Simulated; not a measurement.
# MoS2: single-point calculation

MoS2 (6 atoms in the cell), computed with DFT PBE+D3(BJ), scalar-relativistic, plane waves, PAW, no spin polarisation.

The structure derives from a Materials Project entry. It belongs to a series of runs on one base structure; here: band edges sought over the zone.

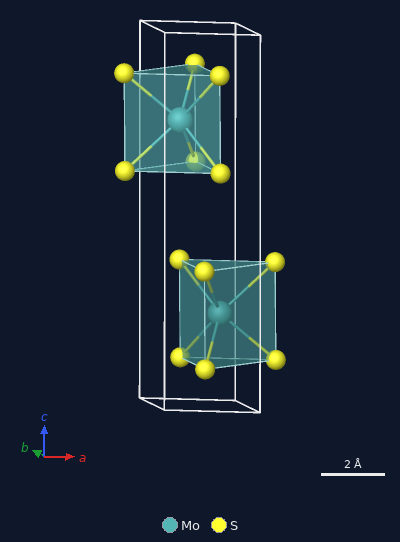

*The structure as given in the input (polyhedral view of the cell of the calculation, seen slightly off an axis; polyhedra are completed across the faces of the cell).*

## The input
```yaml
crystal:
  lattice:
    - [3.1492859261, 0.0, 0.0]
    - [-1.5746429631, 2.7273616158, 0.0]
    - [0.1209388623, 0.0, 12.0938862292]
  atoms:
    - { symbol: Mo, position: [0.6675492616, 0.3339060116, 0.2501476035] }
    - { symbol: Mo, position: [0.3324507384, 0.6660939884, 0.7498523965] }
    - { symbol: S, position: [0.3295244269, 0.6672456305, 0.3796197183] }
    - { symbol: S, position: [0.6610925253, 0.3327530893, 0.879326908] }
    - { symbol: S, position: [0.3389074747, 0.6672469107, 0.120673092] }
    - { symbol: S, position: [0.6704755731, 0.3327543695, 0.6203802817] }
basis:
  ecutwfc: 420
kpoints:
  mp_grid: { grid: [12, 12, 4] }
  band_path: { path: [VBM, CBM], npoints: 2 }
hamiltonian:
  xc: pbe
  dispersion: d3bj
scf:
  occupations: { method: gaussian, width: 0.02 }
output:
  forces: true
  stress: true
  eigenvalues: true
checkpoint:
  read: start.run
  write: ck
  compress: false
  write_wavefunctions: false
  write_every: 100000
```

Run on 1 thread of Intel Xeon (Sapphire Rapids), 32 GiB of memory available, shared host.

Run as:
```bash
dft run input.yaml --threads 1 --pin off --max-ram 2560MiB --backend cpu --events-out ev --progress --plain --runs-dir out
```

## Output
```
Engine: dft, x86_64-unknown-linux-gnu
Pseudopotentials: kind: paw
Pseudopotential: Mo, paw, valence charge 14, recommended cutoff 420 eV (normal), Mo.paw
Pseudopotential: S, paw, valence charge 6, recommended cutoff 420 eV (normal), S.paw
Functional definition: PBE
  parameter kappa = 0.804
  parameter beta = 0.06672455060314922
  exchange = pbe_x(kappa = kappa, mu = beta*pi^2/3)
  correlation = pbe_c(beta = beta)
Crystal: 6 atoms, lattice volume = 103.877 Å³
Basis set: ecut = 420 eV, 2015 PW (Γ), exchange–correlation on 48×48×162 points (8 copies of the dense FFT grid, shifted against one another)
Bands: 32, of which v1, the nominal top of the filled ones, is band 26 counted from 1 (25 counted from 0)
Symmetry: 2 space group operations
Space group: P-1 (ITA 2), of the structure as read, at distance tolerance 4.7e-5 Å
k-points: 292 of 576
Non-local potential: Mo, projectors of the file, l = 0: 3, l = 1: 2, l = 2: 2, l = 3: 1
Non-local potential: S, projectors of the file, l = 0: 2, l = 1: 2, l = 2: 2
PAW form: soft (Blöchl's): semilocal exchange-correlation on the pseudo side does not see the compensation charge
PAW one-centre angular grid: Mo, 590 points (default); XC on 64 Gauss nodes
PAW one-centre angular grid: S, 110 points (default); XC on 64 Gauss nodes
Initial density: read from a saved state, or passed on in memory by an earlier SCF of this step, an earlier step, the calling program or the single point that the run made first
Stability of the state it starts from, as read at its close in the unpolarized treatment: not read negative (Ritz values of 1 − χ₀K, real part plus size of imaginary part, from 0.96 to 1.4, by its mixing steps under the symmetry group of the SCF that read it)
Initial wavefunctions: pseudopotential atomic-orbital guess
Functional: x = pbe(κ = 0.804, μ = 0.2195149727645171), c = pbe(β = 0.06672455060314922)
iter 1 solved again at ethr=1.29e-7 eV; its pass at ethr=3.10e-3 eV (dr2=6.73e-5 eV) is discarded
SCF iter   1: F=—  HF=-13528.097351 eV  |F-HF|=—  |Δ(HF+E_count)|=         —  Δρ=1.79e-6  dr2=5.27e-9  ethr=1.29e-7  ⟨swp⟩=3.6  Hψ=69957  notcnv=0
eigensolver tolerance schedule: the retry pair's looser diagonalisation over-reported the residual by 12766.80 of it (diagonalisation noise at 1.14 of the residual, at the tolerance the schedule requests for it); recorded, not acted on — ethr = c·dr2/N_el stays at c = 1.0e-1
preconditioner: auto → Resta (q_TF=auto, 2.431 Å⁻¹)  ε∞=8.8  [insulator: Δε(μ)=0.786 eV  Ē_g=7.833 eV  σ=0.020 eV  W_gap=1.00  n_scr=26 (ndim 8)  ℏωp=21.9 eV  f_vac=0.009  D(μ)=0.00/eV (n_scr^D=0)  ε∞_Penn≈8.8]
SCF iter   2: F=-13528.097351 eV  HF=-13528.097351 eV  |F-HF|=2.57e-9  |Δ(HF+E_count)|=   9.92e-8  Δρ=1.17e-6  dr2=2.43e-9  ethr=1.01e-11  ⟨swp⟩=6.6  Hψ=38867  notcnv=0
SCF 1 converged in 2 iterations: F = -13528.097351 eV  dr2 = 2.43e-9
  greatest PAW one-centre occupation: 0.998 electrons in one spin orbital (limit 2), on the Mo atom at site 1 (counted from 0), in its partial waves of l = 0
NSCF: frozen V_eff on 112 k-points
NSCF: frozen V_eff on 112 k-points
NSCF: frozen V_eff on 112 k-points
NSCF: frozen V_eff on 112 k-points
NSCF: frozen V_eff on 5 k-points
NSCF: frozen V_eff on 66 k-points
NSCF: frozen V_eff on 56 k-points
NSCF: frozen V_eff on 32 k-points
NSCF: frozen V_eff on 56 k-points
NSCF: frozen V_eff on 24 k-points
NSCF: frozen V_eff on 28 k-points
NSCF: frozen V_eff on 48 k-points
NSCF: frozen V_eff on 20 k-points
NSCF: frozen V_eff on 32 k-points
NSCF: frozen V_eff on 16 k-points
NSCF: frozen V_eff on 5 k-points
NSCF: frozen V_eff on 3 k-points
NSCF: frozen V_eff on 10 k-points
NSCF: frozen V_eff on 6 k-points
NSCF: frozen V_eff on 3 k-points
SCF converged after 2 iterations
Free energy (F): -13528.097351 eV
Harris-Foulkes:  -13528.097351 eV  (|F-HF|=2.57e-9)
Internal energy: -13528.097351 eV  (E = F + TS)
E sigma→0 (E₀):  -13528.097351 eV
Fermi energy:    11.857162 eV
--- Per-component energies (eV) ---
  E_band       = -287.014416
  E_kinetic    = 1314.463394
  E_local      = -3763.510844  (includes V_loc(G=0)·N_el)
  E_nonlocal   = 398.551746
  E_hartree    = 1440.896979
  E_xc         = -758.059505
  E_vxc        = -811.466660  (∫ρ·V_xc dr)
  E_paw        = -8803.189898  (= ΣΔE_a)
  E_vpaw       = -306.845353  (= ΣTr[D̂ρ^β])
  E_aug_tail   = 0.000081  (compensation charges beyond the density's cutoff)
  E_ewald      = -3354.624435
  E_disp       = -2.624869  (pairwise vdW)
  E_smearing   = -0.000000  (= −TS)
  E_closure    = 0.000000  (closes the sum)
  Σ components = -13528.097351   (vs F -13528.097351, Δ=0.00e0)
--- Forces (eV/Å), atoms counted from 1 ---
  atom   1  Mo    -0.00072361     0.00010911    -0.00123780
  atom   2  Mo     0.00072361    -0.00010911     0.00123780
  atom   3  S     -0.00019285    -0.00010200    -0.00093851
  atom   4  S      0.00029091     0.00001775     0.00167305
  atom   5  S     -0.00029091    -0.00001775    -0.00167305
  atom   6  S      0.00019285     0.00010200     0.00093851
  max |Σ_I F_I| component: 0.00e0 eV/Å
--- Stress (GPa, compression-positive) ---
       -0.000475      -0.001083      -0.203660
       -0.001083       0.005377       0.000960
       -0.203660       0.000960      -0.006161
  P = ⅓ Tr σ = -0.0004 GPa (-0.004 kbar)
--- Band table (eV; the first three rows and the last of 292) ---
  k-point 0: bands = ["-50.0876", "-50.0876", "-24.2488", "-24.2487", "-24.0045", "-24.0045", "-24.0045", "-24.0045", "-3.6684", "-3.3257", "-2.4680", "-1.9116", "4.3866", "5.5910", "7.7573", "8.1347", "8.1350", "8.1516", "8.1518", "9.2417", "9.2421", "9.3021", "9.3025", "10.1802", "10.3552", "11.4646", "13.5445", "13.5457", "13.5803", "13.5818", "13.6874", "13.6895"]
  k-point 1: bands = ["-50.0876", "-50.0876", "-24.2488", "-24.2487", "-24.0045", "-24.0045", "-24.0045", "-24.0045", "-3.6313", "-3.3969", "-2.3675", "-1.9821", "4.5215", "5.3417", "8.0868", "8.1371", "8.1376", "8.1491", "8.1493", "9.2505", "9.2508", "9.2934", "9.2936", "9.5585", "10.8274", "11.4010", "13.5425", "13.5433", "13.5674", "13.5679", "13.7302", "13.7308"]
  k-point 2: bands = ["-50.0876", "-50.0876", "-24.2487", "-24.2487", "-24.0045", "-24.0045", "-24.0045", "-24.0045", "-3.5304", "-3.5276", "-2.1637", "-2.1603", "4.8814", "4.8870", "8.1417", "8.1419", "8.1443", "8.1444", "8.7852", "8.7909", "9.2700", "9.2706", "9.2737", "9.2742", "11.1945", "11.2003", "13.5401", "13.5401", "13.5587", "13.5598", "13.8008", "13.8028"]
  k-point 291: bands = ["-50.0445", "-50.0445", "-24.4180", "-24.4180", "-24.1641", "-24.1641", "-24.1000", "-24.1000", "-1.5568", "-1.5382", "-1.3678", "-1.3489", "4.7999", "4.8036", "5.6637", "5.6819", "6.6578", "6.6821", "7.5501", "7.5514", "8.6841", "8.7864", "9.8014", "9.8050", "10.0359", "10.0808", "13.0916", "13.0922", "13.6081", "13.6177", "14.6424", "14.6730"]
```

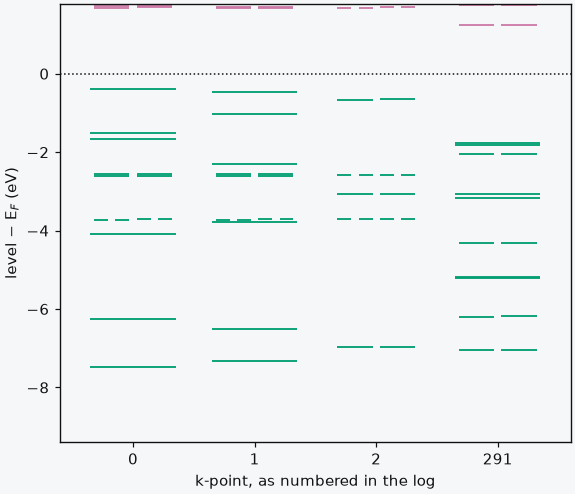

*Kohn–Sham levels near the Fermi level (dotted) at the few k-points that the log prints; levels within 0.02 eV of each other stand side by side.*

Among these points the highest filled and lowest empty levels are 1.63 eV apart; the gap on the full mesh, 0.79 eV, has an edge at a point that isn't printed.

## Summary

| quantity | value |
| --- | --- |
| outcome | converged |
| space group (tolerance 0.01 Å) | P-1 (2) |
| electrons treated | 52 |
| free energy | −13528.0974 eV |
| Fermi energy | 11.857 eV |
| gap on the k-point mesh | 0.79 eV |
| gap on the band path | 0.77 eV |
| pressure | 0.00 GPa |
| largest force (length of the vector) | 0.002 eV/Å |
| wall time | 65 s |
| peak memory | 0.9 GiB |
